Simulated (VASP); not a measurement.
# Electron bands of SnSe

SnSe, orthorhombic, space group Pnma (No. 62); a = 11.639 Å, b = 4.177 Å and c = 4.464 Å. These bands were computed with TB-mBJ in VASP (2 × 6 × 5 k-points). Dots are the computed points. Zero is the top of the valence band.

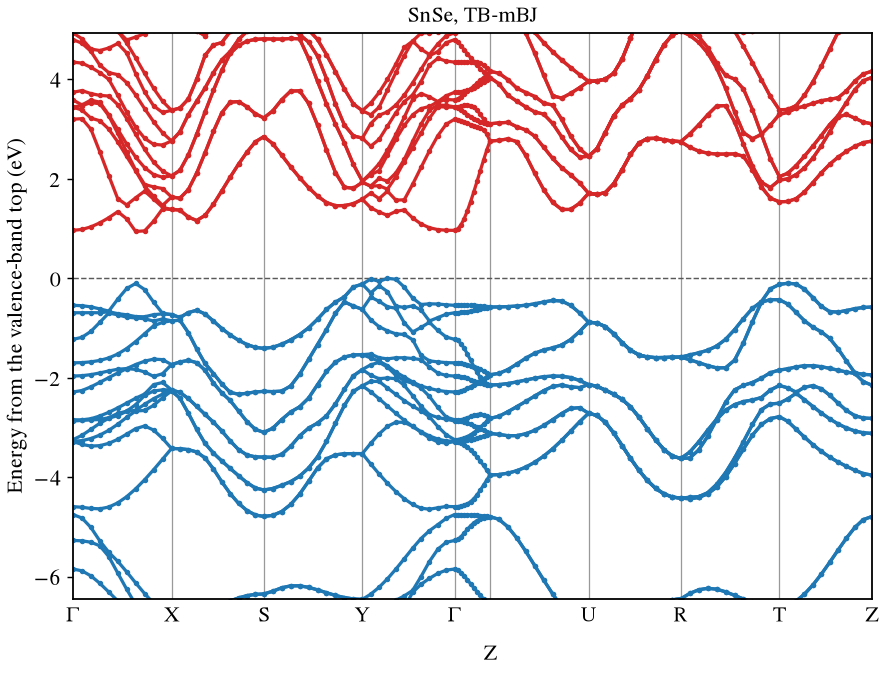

**Where on the path is the highest filled state?** Between Y and Γ (about 27 % of the way from Y).

**Where does the lowest empty state lie?** Between X and Γ (about 36 % of the way from X).

**Is the gap on this path direct, and how large is it?** Indirect, 0.94 eV; the smallest vertical gap is 1.05 eV.

Spin–orbit coupling is left out; with Sn in the crystal it would split and shift some of these bands, gaps included.

The run (VASP, SCF and bands, TB-mBJ, SnSe, 8 atoms, k-mesh 2×6×5, cutoff 400 eV) took 2.9 min on 4 MPI ranks of Intel Xeon 6975P-C (Granite Rapids), shared host.
